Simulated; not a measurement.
# V_Al (−1) in a 64-atom cell of AlH3 (Fd-3m)

Wanted: the geometry of V_Al at charge −1 in AlH3 (Fd-3m), and the states that it brings. We take a cell of 64 host atoms with 1 Al taken out.

Program: an electronic-structure code. Level of theory: plane-wave PAW DFT, PBEsol; relaxation and single points of a defect supercell at fixed charge in a uniform background. Results are calculated unless marked as measured.

## Step 1: The structure

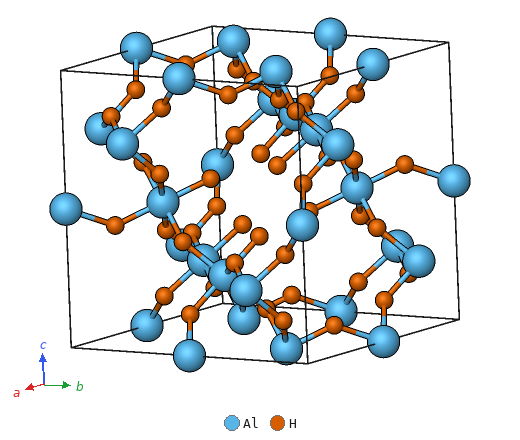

The starting structure, seen from a free direction (aluminium blue, hydrogen orange). Some periodic images of atoms are drawn too.

The cell holds 63 atoms: 15 Al and 48 H. Cell: a = 9.021 Å, b = 9.021 Å, c = 9.021 Å, α = 90.0°, β = 90.0°, γ = 90.0°. It derives from AlH3 (space group Fd-3m). Nearest the centre at fractional (0.625, 0.375, 0.375): H19 at 1.72 Å, H42 at 1.72 Å, H50 at 1.72 Å, H26 at 1.72 Å, H39 at 1.72 Å, H62 at 1.72 Å, Al6 at 3.19 Å, Al8 at 3.19 Å. The cell carries charge −1.

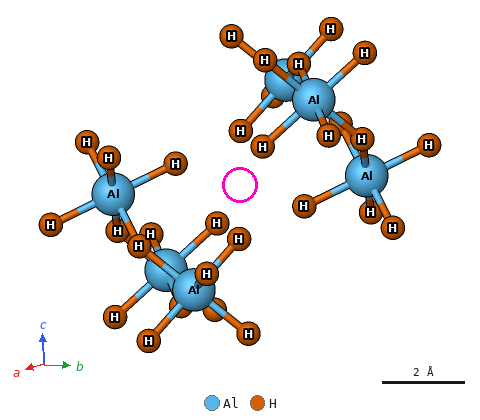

The atoms within 5 Å of the centre. A ring marks the centre wherever it is empty.

Screening for the image-charge correction: ε∞ = 3.61, ε0 = 7.73, from a response run on this crystal (DFPT, PBEsol) at that run's own cell.

The cell's shortest repeat is 9.0 Å.

The run is spin-polarised, with the moment locked to 2 μB.

## Step 2: Geometry, PBEsol

Random displacements of about 0.05 Å break the site symmetry at the start, so that the relaxation can reach a distorted minimum if there is one. Forces are taken at one point at (¼, ¼, ¼). The cell holds 1 electron more than the neutral one, with a uniform background that keeps it neutral on the whole. The moment is locked at 2 μB to get this spin state; other moments, where tried, are runs of their own.

qm1_M2.relax/input.yaml

```yaml
crystal:
  lattice:
    - [9.02102757, 0.0, 0.0]
    - [0.0, 9.02102757, 0.0]
    - [0.0, 0.0, 9.02102757]
  atoms:
    - { symbol: Al, position: [0.125, 0.375, 0.875] }
    - { symbol: Al, position: [0.125, 0.875, 0.375] }
    - { symbol: Al, position: [0.625, 0.875, 0.875] }
    - { symbol: Al, position: [0.375, 0.125, 0.875] }
    - { symbol: Al, position: [0.375, 0.625, 0.375] }
    - { symbol: Al, position: [0.875, 0.125, 0.375] }
    - { symbol: Al, position: [0.875, 0.625, 0.875] }
    - { symbol: Al, position: [0.375, 0.375, 0.625] }
    - { symbol: Al, position: [0.375, 0.875, 0.125] }
    - { symbol: Al, position: [0.875, 0.375, 0.125] }
    - { symbol: Al, position: [0.875, 0.875, 0.625] }
    - { symbol: Al, position: [0.125, 0.125, 0.625] }
    - { symbol: Al, position: [0.125, 0.625, 0.125] }
    - { symbol: Al, position: [0.625, 0.125, 0.125] }
    - { symbol: Al, position: [0.625, 0.625, 0.625] }
    - { symbol: H, position: [0.0, 0.0, 0.30329928] }
    - { symbol: H, position: [0.0, 0.5, 0.80329928] }
    - { symbol: H, position: [0.5, 0.0, 0.80329928] }
    - { symbol: H, position: [0.5, 0.5, 0.30329928] }
    - { symbol: H, position: [0.0, 0.0, 0.69670072] }
    - { symbol: H, position: [0.0, 0.5, 0.19670072] }
    - { symbol: H, position: [0.5, 0.0, 0.19670072] }
    - { symbol: H, position: [0.5, 0.5, 0.69670072] }
    - { symbol: H, position: [0.0, 0.30329928, 0.0] }
    - { symbol: H, position: [0.0, 0.80329928, 0.5] }
    - { symbol: H, position: [0.5, 0.30329928, 0.5] }
    - { symbol: H, position: [0.5, 0.80329928, 0.0] }
    - { symbol: H, position: [0.0, 0.19670072, 0.5] }
    - { symbol: H, position: [0.0, 0.69670072, 0.0] }
    - { symbol: H, position: [0.5, 0.19670072, 0.0] }
    - { symbol: H, position: [0.5, 0.69670072, 0.5] }
    - { symbol: H, position: [0.30329928, 0.0, 0.0] }
    - { symbol: H, position: [0.30329928, 0.5, 0.5] }
    - { symbol: H, position: [0.80329928, 0.0, 0.5] }
    - { symbol: H, position: [0.80329928, 0.5, 0.0] }
    - { symbol: H, position: [0.19670072, 0.0, 0.5] }
    - { symbol: H, position: [0.19670072, 0.5, 0.0] }
    - { symbol: H, position: [0.69670072, 0.0, 0.0] }
    - { symbol: H, position: [0.69670072, 0.5, 0.5] }
    - { symbol: H, position: [0.25, 0.25, 0.94670072] }
    - { symbol: H, position: [0.25, 0.75, 0.44670072] }
    - { symbol: H, position: [0.75, 0.25, 0.44670072] }
    - { symbol: H, position: [0.75, 0.75, 0.94670072] }
    - { symbol: H, position: [0.25, 0.25, 0.55329928] }
    - { symbol: H, position: [0.25, 0.75, 0.05329928] }
    - { symbol: H, position: [0.75, 0.25, 0.05329928] }
    - { symbol: H, position: [0.75, 0.75, 0.55329928] }
    - { symbol: H, position: [0.25, 0.44670072, 0.75] }
    - { symbol: H, position: [0.25, 0.94670072, 0.25] }
    - { symbol: H, position: [0.75, 0.44670072, 0.25] }
    - { symbol: H, position: [0.75, 0.94670072, 0.75] }
    - { symbol: H, position: [0.25, 0.05329928, 0.75] }
    - { symbol: H, position: [0.25, 0.55329928, 0.25] }
    - { symbol: H, position: [0.75, 0.05329928, 0.25] }
    - { symbol: H, position: [0.75, 0.55329928, 0.75] }
    - { symbol: H, position: [0.44670072, 0.25, 0.75] }
    - { symbol: H, position: [0.44670072, 0.75, 0.25] }
    - { symbol: H, position: [0.94670072, 0.25, 0.25] }
    - { symbol: H, position: [0.94670072, 0.75, 0.75] }
    - { symbol: H, position: [0.05329928, 0.25, 0.75] }
    - { symbol: H, position: [0.05329928, 0.75, 0.25] }
    - { symbol: H, position: [0.55329928, 0.25, 0.25] }
    - { symbol: H, position: [0.55329928, 0.75, 0.75] }
  host:
    repeats: [1, 1, 1]
    atoms:
      - { symbol: Al, position: [0.125, 0.375, 0.875] }
      - { symbol: Al, position: [0.125, 0.875, 0.375] }
      # ... 62 more atoms of the perfect host
total_charge: -1
basis:
  ecutwfc: 420
  xc_grid: 2
hamiltonian:
  xc: pbesol
kpoints:
  mp_grid: { grid: [1, 1, 1], shift: [0.25, 0.25, 0.25] }
magnetization:
  spin_polarized: true
  initial_magnetization: 2
  spin_locking: { lock_magnetization: hard }
scf:
  occupations: { method: fixed }
  max_iter: 60
output:
  forces: true
  charged_corrections:
    epsilon: 3.61
    static_epsilon: 7.73
    defect_position: [0.625, 0.375, 0.375]
relax:
  f_tol: 0.02
  max_steps: 80
  random_displacement: { amplitude: 0.05, seed: 276 }
checkpoint:
  write: "../qm1_M2.relax.run"
  compress: false
  write_wavefunctions: true
  write_every: 100000
```

The run is started by

```
> dft run input.yaml --threads 4 --pin off --max-ram 7536MiB --backend cpu --events-out ev --progress --plain --runs-dir out
```

Numbers of over 12 decimals in the logs are rounded to 6 here.

The program printed:

```text
[... repeated set-up lines and file paths are left out, and long positions are rounded to six places ...]
Engine: dft, aarch64-unknown-linux-gnu
Pseudopotentials: kind: paw
Pseudopotential: Al, paw, valence charge 3, recommended cutoff 420 eV (normal), Al.paw
Pseudopotential: H, paw, valence charge 1, recommended cutoff 420 eV (normal), H.paw
Functional definition: PBEsol
  exchange = pbesol_x
  correlation = pbesol_c
Crystal: 63 atoms, lattice volume = 734.122 Å³
Basis set: ecut = 420 eV, 14363 PW (Γ), exchange–correlation on 128×128×128 points (8 copies of the dense FFT grid, shifted against one another)
Bands: 111, of which v1, the nominal top of the filled ones, is band 47 counted from 1 (46 counted from 0)
Symmetry: 1 space group operations
k-points: 1
Non-local potential: Al, projectors of the file, l = 0: 2, l = 1: 2, l = 2: 1
Non-local potential: H, projectors of the file, l = 0: 2, l = 1: 1
PAW form: soft (Blöchl's): semilocal exchange-correlation on the pseudo side does not see the compensation charge
PAW frozen core: Al, regenerated for the run's functional, and the local potential with it (the file was generated under x = pbe(κ = 0.804, μ = 0.219515), c = pbe(β = 0.066725))
PAW one-centre angular grid: Al, 110 points (default); XC on 64 Gauss nodes
PAW one-centre angular grid: H, 110 points (default); XC on 64 Gauss nodes
Initial density: superposition of atomic densities (chi_scale 0.1, normalization cell, long waves kept (reshape's long-wave potential 0.05 eV rms))
Starting moments: Σ|m| = 2 μB on 63 of 63 sites
Initial wavefunctions: pseudopotential atomic-orbital guess
Functional: x = pbesol(κ = 0.804, μ = 0.123457), c = pbesol(β = 0.046)
SCF iter   1: F=—  HF=-8621.192706 eV  |F-HF|=—  |Δ(HF+E_count)|=         —  Δρ=3.57e-2 (↑3.57e-2 ↓3.46e-2)  dr2=3.00e1  dr2_m=1.67e-1  M=2.000 μB ∫|m|=2.019 μB  β_m=0.30  ethr=3.10e-3  ⟨swp⟩=4.0  Hψ=738  notcnv=0  defer=120
preconditioner: auto → Resta (q_TF=auto, 1.937 Å⁻¹)  ε∞=2.4  [insulator: Δε(μ)=0.445 eV  Ē_g=11.137 eV  n_scr=80 (ndim 8)  ℏωp=13.3 eV  f_vac=0.010  ε∞_Penn≈2.4]
spin=Collinear: Resta preconditioning applied to the charge; magnetization (m = ρ↑ − ρ↓) channel mixes plain (no charge-response kernel on spin).
SCF iter   2: F=—  HF=-8615.848197 eV  |F-HF|=—  |Δ(HF+E_count)|=    5.34e0  Δρ=2.41e-2 (↑2.41e-2 ↓2.33e-2)  dr2=1.43e1  dr2_m=8.47e-2  M=2.000 μB ∫|m|=2.018 μB  β_m=0.62  ethr=3.10e-3  ⟨swp⟩=3.0  Hψ=336  notcnv=0  defer=122
SCF iter   3: F=—  HF=-8610.943083 eV  |F-HF|=—  |Δ(HF+E_count)|=    4.91e0  Δρ=5.77e-3 (↑2.13e-3 ↓5.77e-3)  dr2=8.50e-1  dr2_m=3.86e-2  M=2.000 μB ∫|m|=2.044 μB  β_m=0.55  ethr=3.10e-3  ⟨swp⟩=2.0  Hψ=210  notcnv=0  defer=121
SCF iter   4: F=—  HF=-8610.885473 eV  |F-HF|=—  |Δ(HF+E_count)|=   5.76e-2  Δρ=1.73e-3 (↑1.47e-3 ↓1.73e-3)  dr2=1.01e-1  dr2_m=1.53e-3  M=2.000 μB ∫|m|=2.042 μB  β_m=0.69  ethr=9.04e-4  ⟨swp⟩=2.0  Hψ=180  notcnv=0  defer=121
SCF iter   5: F=—  HF=-8610.958541 eV  |F-HF|=—  |Δ(HF+E_count)|=   7.31e-2  Δρ=6.47e-4 (↑4.02e-4 ↓6.47e-4)  dr2=1.72e-2  dr2_m=3.83e-4  M=2.000 μB ∫|m|=2.046 μB  β_m=0.75  ethr=1.08e-4  ⟨swp⟩=3.0  Hψ=270  notcnv=0  defer=120
SCF iter   6: F=—  HF=-8610.980161 eV  |F-HF|=—  |Δ(HF+E_count)|=   2.16e-2  Δρ=7.31e-4 (↑1.60e-4 ↓7.31e-4)  dr2=1.45e-2  dr2_m=6.79e-4  M=2.000 μB ∫|m|=2.048 μB  β_m=0.59  ethr=1.83e-5  ⟨swp⟩=2.0  Hψ=192  notcnv=0  defer=124
SCF iter   7: F=—  HF=-8610.980954 eV  |F-HF|=—  |Δ(HF+E_count)|=   7.93e-4  Δρ=9.46e-5 (↑8.55e-5 ↓9.46e-5)  dr2=2.36e-4  dr2_m=3.06e-6  M=2.000 μB ∫|m|=2.048 μB  β_m=0.70  ethr=1.55e-5  ⟨swp⟩=2.0  Hψ=122  notcnv=0  defer=124
SCF iter   8: F=—  HF=-8610.982235 eV  |F-HF|=—  |Δ(HF+E_count)|=   1.28e-3  Δρ=5.46e-5 (↑2.89e-5 ↓5.46e-5)  dr2=7.49e-5  dr2_m=3.11e-6  M=2.000 μB ∫|m|=2.048 μB  β_m=0.69  ethr=2.52e-7  ⟨swp⟩=2.0  Hψ=318  notcnv=0  defer=124
SCF iter   9: F=—  HF=-8610.982339 eV  |F-HF|=—  |Δ(HF+E_count)|=   1.03e-4  Δρ=4.78e-5 (↑1.21e-5 ↓4.78e-5)  dr2=5.63e-5  dr2_m=3.01e-6  M=2.000 μB ∫|m|=2.047 μB  β_m=0.55  ethr=7.97e-8  ⟨swp⟩=2.0  Hψ=188  notcnv=0  defer=124
SCF iter  10: F=—  HF=-8610.982348 eV  |F-HF|=—  |Δ(HF+E_count)|=   9.80e-6  Δρ=1.22e-5 (↑4.98e-6 ↓1.22e-5)  dr2=3.71e-6  dr2_m=1.92e-7  M=2.000 μB ∫|m|=2.047 μB  β_m=0.73  ethr=1.06e-8  ⟨swp⟩=2.0  Hψ=436  notcnv=0
SCF iter  11: F=-8610.982355 eV  HF=-8610.982354 eV  |F-HF|=5.12e-7  |Δ(HF+E_count)|=   5.72e-6  Δρ=2.74e-6 (↑1.37e-6 ↓2.74e-6)  dr2=1.79e-7  dr2_m=1.01e-8  M=2.000 μB ∫|m|=2.047 μB  ethr=3.95e-9  ⟨swp⟩=3.0  Hψ=418  notcnv=0
SCF 1 converged in 11 iterations: F = -8610.982355 eV  dr2 = 1.79e-7
  greatest PAW one-centre occupation: 0.413 electrons in one spin orbital (limit 2), on the Al atom at site 4 (counted from 0), in its partial waves of l = 0
relax step   1: F+E_penalty+E_count = -8610.98235453 eV  Δ(F+E_penalty+E_count) = +0.000e0 eV  max|allowed force component| = 1.026e0 eV/Å  Δτ_max = 0.0000 Å  (11 SCF iters, dr2 threshold 1.00e-5 eV, accepted)
[... the SCF cycles and remarks between the steps are left out from here to the last step ...]
relax step   2: F+E_penalty+E_count = -8611.84877594 eV  Δ(F+E_penalty+E_count) = -8.664e-1 eV  max|allowed force component| = 3.101e-1 eV/Å  Δτ_max = 0.1933 Å  (7 SCF iters, dr2 threshold 6.58e-5 eV, accepted)
relax step   3: F+E_penalty+E_count = -8611.92501999 eV  Δ(F+E_penalty+E_count) = -7.624e-2 eV  max|allowed force component| = 1.441e-1 eV/Å  Δτ_max = 0.1027 Å  (7 SCF iters, dr2 threshold 6.01e-6 eV, accepted)
relax step   4: F+E_penalty+E_count = -8611.94146836 eV  Δ(F+E_penalty+E_count) = -1.645e-2 eV  max|allowed force component| = 5.382e-2 eV/Å  Δτ_max = 0.0452 Å  (7 SCF iters, dr2 threshold 1.90e-6 eV, accepted)
relax step   5: F+E_penalty+E_count = -8611.96757079 eV  Δ(F+E_penalty+E_count) = -2.610e-2 eV  max|allowed force component| = 1.614e-1 eV/Å  Δτ_max = 0.1068 Å  (8 SCF iters, dr2 threshold 4.04e-7 eV, accepted)
relax step   6: F+E_penalty+E_count = -8612.06829522 eV  Δ(F+E_penalty+E_count) = -1.007e-1 eV  max|allowed force component| = 3.200e-1 eV/Å  Δτ_max = 0.1951 Å  (7 SCF iters, dr2 threshold 3.63e-6 eV, accepted)
relax step   7: F+E_penalty+E_count = -8612.28471245 eV  Δ(F+E_penalty+E_count) = -2.164e-1 eV  max|allowed force component| = 5.565e-1 eV/Å  Δτ_max = 0.1946 Å  (6 SCF iters, dr2 threshold 1.00e-4 eV, accepted)
relax step   8: F+E_penalty+E_count = -8612.61728258 eV  Δ(F+E_penalty+E_count) = -3.326e-1 eV  max|allowed force component| = 6.469e-1 eV/Å  Δτ_max = 0.1946 Å  (6 SCF iters, dr2 threshold 1.00e-4 eV, accepted)
[...]
relax step  14: F+E_penalty+E_count = -8612.93292723 eV  Δ(F+E_penalty+E_count) = -1.268e-3 eV  max|allowed force component| = 8.931e-2 eV/Å  Δτ_max = 0.1254 Å  (7 SCF iters, accepted)
relax step  15: F+E_penalty+E_count = -8612.93568327 eV  Δ(F+E_penalty+E_count) = -2.756e-3 eV  max|allowed force component| = 2.955e-2 eV/Å  Δτ_max = 0.0214 Å  (5 SCF iters, dr2 threshold 4.98e-7 eV, accepted)
relax step  16: F+E_penalty+E_count = -8612.93189985 eV  Δ(F+E_penalty+E_count) = +3.783e-3 eV  max|allowed force component| = 1.257e-1 eV/Å  Δτ_max = 0.1017 Å  (7 SCF iters, rejected (line search))
relax step  17: F+E_penalty+E_count = -8612.93747487 eV  Δ(F+E_penalty+E_count) = -1.792e-3 eV  max|allowed force component| = 1.612e-2 eV/Å  Δτ_max = 0.0485 Å  (7 SCF iters, accepted)
relax step  18: F+E_penalty+E_count = -8612.93946356 eV  Δ(F+E_penalty+E_count) = -1.989e-3 eV  max|allowed force component| = 1.668e-2 eV/Å  Δτ_max = 0.0976 Å  (7 SCF iters, accepted)
relax step  19: F+E_penalty+E_count = -8612.93944413 eV  Δ(F+E_penalty+E_count) = +1.943e-5 eV  max|allowed force component| = 4.085e-2 eV/Å  Δτ_max = 0.1435 Å  (7 SCF iters, rejected (line search))
relax step  20: F+E_penalty+E_count = -8612.94065093 eV  Δ(F+E_penalty+E_count) = -1.187e-3 eV  max|allowed force component| = 1.424e-2 eV/Å  Δτ_max = 0.0701 Å  (7 SCF iters, accepted)
SCF iter   1: F=—  HF=-8612.943957 eV  |F-HF|=—  |Δ(HF+E_count)|=         —  Δρ=9.54e-4 (↑8.70e-4 ↓9.54e-4)  dr2=1.47e-2  dr2_m=8.60e-5  M=2.000 μB ∫|m|=2.066 μB  β_m=0.30  ethr=1.58e-4  ⟨swp⟩=4.5  Hψ=408  notcnv=0  defer=123
SCF iter   2: F=—  HF=-8612.941952 eV  |F-HF|=—  |Δ(HF+E_count)|=   2.00e-3  Δρ=6.46e-4 (↑5.83e-4 ↓6.46e-4)  dr2=6.62e-3  dr2_m=4.31e-5  M=2.000 μB ∫|m|=2.066 μB  β_m=0.60  ethr=1.57e-5  ⟨swp⟩=1.5  Hψ=239  notcnv=0  defer=123
SCF iter   3: F=—  HF=-8612.940569 eV  |F-HF|=—  |Δ(HF+E_count)|=   1.38e-3  Δρ=4.53e-5 (↑4.45e-5 ↓4.53e-5)  dr2=6.00e-5  dr2_m=1.55e-6  M=2.000 μB ∫|m|=2.065 μB  β_m=0.68  ethr=7.05e-6  ⟨swp⟩=2.0  Hψ=203  notcnv=0  defer=120
SCF iter   4: F=—  HF=-8612.940756 eV  |F-HF|=—  |Δ(HF+E_count)|=   1.87e-4  Δρ=1.15e-5 (↑1.15e-5 ↓1.02e-5)  dr2=5.42e-6  dr2_m=1.62e-7  M=2.000 μB ∫|m|=2.065 μB  β_m=0.76  ethr=6.38e-8  ⟨swp⟩=2.5  Hψ=204  notcnv=0  defer=112
SCF iter   5: F=—  HF=-8612.940759 eV  |F-HF|=—  |Δ(HF+E_count)|=   3.09e-6  Δρ=3.30e-6 (↑3.30e-6 ↓3.10e-6)  dr2=5.08e-7  dr2_m=1.43e-8  M=2.000 μB ∫|m|=2.065 μB  β_m=0.88  ethr=5.77e-9  ⟨swp⟩=2.0  Hψ=197  notcnv=0  defer=112
SCF iter   6: F=-8612.940760 eV  HF=-8612.940759 eV  |F-HF|=6.05e-8  |Δ(HF+E_count)|=   8.16e-7  Δρ=6.76e-7 (↑6.75e-7 ↓6.76e-7)  dr2=3.03e-8  dr2_m=1.87e-10  M=2.000 μB ∫|m|=2.065 μB  ethr=1.06e-10  ⟨swp⟩=4.5  Hψ=513  notcnv=0
SCF 21 converged in 6 iterations: F = -8612.940760 eV  dr2 = 3.03e-8
relax step  21: F+E_penalty+E_count = -8612.94075955 eV  Δ(F+E_penalty+E_count) = -1.086e-4 eV  max|allowed force component| = 1.411e-2 eV/Å  Δτ_max = 0.0551 Å  (6 SCF iters, accepted)
NSCF: frozen V_eff on 1 k-points
the band table was solved once a step of the walk had ended and its energy, with any forces and stress, was formed, with the checks that follow a solve (1763 applications of the Hamiltonian). They found nothing against the state; [...]
SCF converged after 6 iterations
Stability checked in part: among states of this total moment the steps that led to this state did not find it unstable. No probe was made; neither looks for a lower state of another moment (fixed_total_moment; see scf.lower_state_search)
Magnetization: 2.0000 μB (48.0000 up, 46.0000 down)
Absolute magnetization: 2.0691 μB (∫|ρ↑−ρ↓|, with the PAW one-centre terms)
Spin contamination: 0.0050 ħ² per cell (⟨S²⟩ above its minimum at these occupations)
Per-site moments (μB) at R_I (Å): [(0.00106432, 0.699758), (0.0010124, 0.701797), (0.00231191, 0.703672), [... 60 left out ...]
Free energy (F): -8612.940760 eV
Harris-Foulkes:  -8612.940759 eV  (|F-HF|=6.05e-8)
Internal energy: -8612.940760 eV  (E = F + TS)
E sigma→0 (E₀):  -8612.940760 eV
Fermi energy:    1.737862 (↑ 1.737862, ↓ -0.502212) eV
--- Per-component energies (eV) ---
  E_band       = -389.896222
  E_kinetic    = 1021.446418
  E_local      = -1596.138709  (includes V_loc(G=0)·N_el)
  E_nonlocal   = 219.865679
  E_hartree    = 522.907073
  E_xc         = -1020.088602
  E_vxc        = -996.193093  (∫ρ·V_xc dr)
  E_paw        = -6844.961335  (= ΣΔE_a)
  E_vpaw       = -84.631244  (= ΣTr[D̂ρ^β])
  E_aug_tail   = -0.059381  (compensation charges beyond the density's cutoff)
  E_ewald      = -916.198990
  E_core_change = 0.287085  (= ΣΔE_core)
  E_smearing   = -0.000000  (= −TS)
  E_closure    = 0.000000  (closes the sum)
  E_deformation_potential = -7.114428  (in the stress; not in F)
  Σ components = -8612.940760   (vs F -8612.940760, Δ=0.00e0)
--- Forces (eV/Å), atoms counted from 1 ---
  atom   1  Al    -0.00145046     0.00026589     0.00165497
  atom   2  Al    -0.00037217     0.00062446     0.00365320
  [... 3 atoms left out ...]
  atom   6  Al    -0.01163314     0.00104404     0.01406614
  [... 1 atom left out ...]
  atom   8  Al     0.00847340     0.00304093     0.00166891
  [... 5 atoms left out ...]
  atom  14  Al    -0.00049172     0.00594203     0.00426570
  atom  15  Al     0.00175759    -0.00642607     0.00478129
  [... 3 atoms left out ...]
  atom  19  H     -0.00097516     0.01219311     0.00427215
  [... 6 atoms left out ...]
  atom  26  H     -0.00384833     0.00109906     0.00200557
  [... 12 atoms left out ...]
  atom  39  H     -0.00259015    -0.00317208     0.00528142
  [... 2 atoms left out ...]
  atom  42  H      0.01058620    -0.01131361    -0.01113674
  [... 7 atoms left out ...]
  atom  50  H      0.01382685    -0.00581385    -0.00650362
  [... 11 atoms left out ...]
  atom  62  H      0.00490482    -0.01160240    -0.00733960
  [... 1 atom left out ...]
  max |Σ_I F_I| component: 6.04e-5 eV/Å
--- Charged-cell corrections in eV (Makov–Payne, q = -1.000 e, ε = 7.730) ---
  F (periodic)     = -8612.940760  (uncorrected; the corrections below are reported, never added to it)
  E_corr1          = +0.292948  (monopole, q²α_M/2εL)
  F Makov-Payne    = -8612.647811  (F + E_corr1; no measured alignment; for a localised charge, not one spread in a band: unchecked)
  no potential alignment in this run, which stands beside a crystal: run the host's input off dft write-host-input, and read the two finished runs by dft place-levels (neither reads a slab, a wire or a sheet, whose cell leaves a vacuum)
--- Band table (eV) ---
  k-point 0 ↑: bands = ["-9.1644", "-8.7300", "-8.6014", "-8.4444", [... 103 left out ...] "9.3548", "9.4123", "9.4700", "9.6474"]
  k-point 0 ↓: bands = ["-9.1016", "-8.6712", "-8.5227", "-8.3234", [... 103 left out ...] "9.4800", "9.5501", "9.5800", "9.7396"]
--- Relaxed structure (21 steps of the walk, 19 accepted, 0 SCFs on fresh bases) ---
  F+E_penalty+E_count = -8612.94075955 eV   max|allowed force component| = 1.411e-2 eV/Å
  atoms:
    - { symbol: Al, position: [0.128886, 0.376573, 0.864209] }
    - { symbol: Al, position: [0.116086, 0.870815, 0.374775] }
    [... 3 atoms left out ...]
    - { symbol: Al, position: [0.877957, 0.127172, 0.369591] }
    [... 1 atom left out ...]
    - { symbol: Al, position: [0.397714, 0.367862, 0.621215] }
    [... 5 atoms left out ...]
    - { symbol: Al, position: [0.608587, 0.143247, 0.139434] }
    - { symbol: Al, position: [0.620273, 0.623161, 0.632506] }
    [... 3 atoms left out ...]
    - { symbol: H, position: [0.527385, 0.503816, 0.296871] }
    [... 6 atoms left out ...]
    - { symbol: H, position: [0.533825, 0.321683, 0.513400] }
    [... 12 atoms left out ...]
    - { symbol: H, position: [0.570084, 0.510469, 0.375240] }
    [... 2 atoms left out ...]
    - { symbol: H, position: [0.775433, 0.315592, 0.393118] }
    [... 7 atoms left out ...]
    - { symbol: H, position: [0.778934, 0.380286, 0.316768] }
    [... 11 atoms left out ...]
    - { symbol: H, position: [0.539981, 0.264998, 0.251493] }
    [... 1 atom left out ...]
```

It took 1.7 min on 4 threads of Arm Neoverse V1, shared host; peak memory 1.1 GiB.

(Continued in part 2 of 2.)

[Logs are printed without paths, hosts, clocks, repeated set-up lines and the standing remarks that a program may print on its own settings, such as how far it seeks lower states.]

[Hosts, paths, dates, database ids (printed as entryN), source tags and the programs' standing remarks are cut or masked in the printed files.]

[A defect's name tells the site on which it was built; relaxed atoms can leave that site.]

[For some hosts the program warned that the k-mesh of the response run may be too coarse for force constants and the static dielectric constant; such warnings are not shown here.]
